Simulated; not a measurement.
# Neighbours in Li₂GeF₆, shell by shell

Li₂GeF₆ (space group P4₂/mnm, No. 136); a = 4.592 Å and c = 8.830 Å. The picture shows the structure after relaxing cell and atoms with PBEsol.

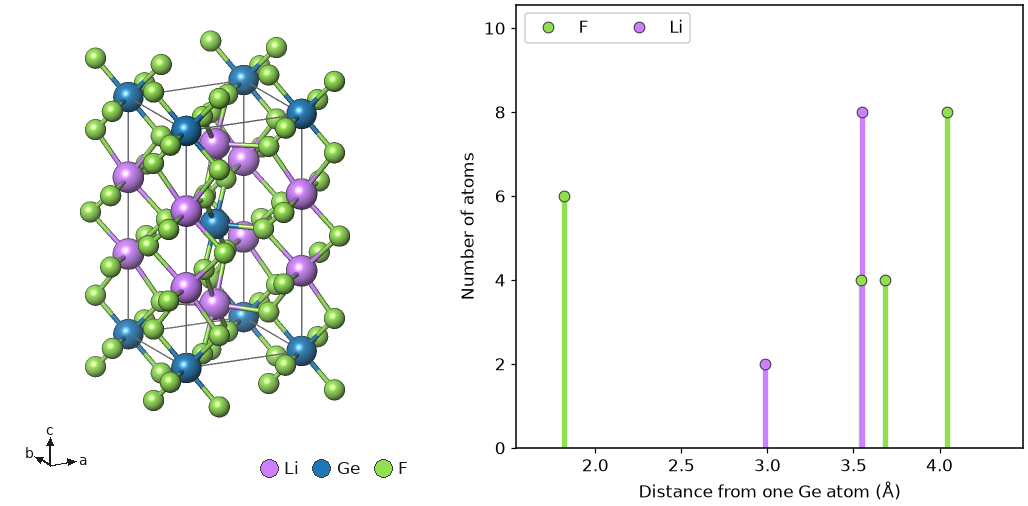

Counting outward from one Ge, the atoms come in shells: 6 F at 1.82 Å, 2 Li at 2.99 Å, 4 F at 3.55 Å and 8 Li at 3.55 Å. These are the distances at which a pair distribution function of the crystal peaks.

| distance (Å) | element | atoms |
| --- | --- | --- |
| 1.816 | F | 6 |
| 2.986 | Li | 2 |
| 3.546 | F | 4 |
| 3.547 | Li | 8 |
| 3.684 | F | 4 |
| 4.046 | F | 8 |

Whether Li₂GeF₆ takes this structure at room conditions isn't tested here.

Cost of the run (cell relaxation, PBEsol, Li2GeF6, 18 atoms, k-mesh 6×6×3, cutoff 420 eV): 53 s of wall time on 4 threads of Arm Neoverse V1, shared host.
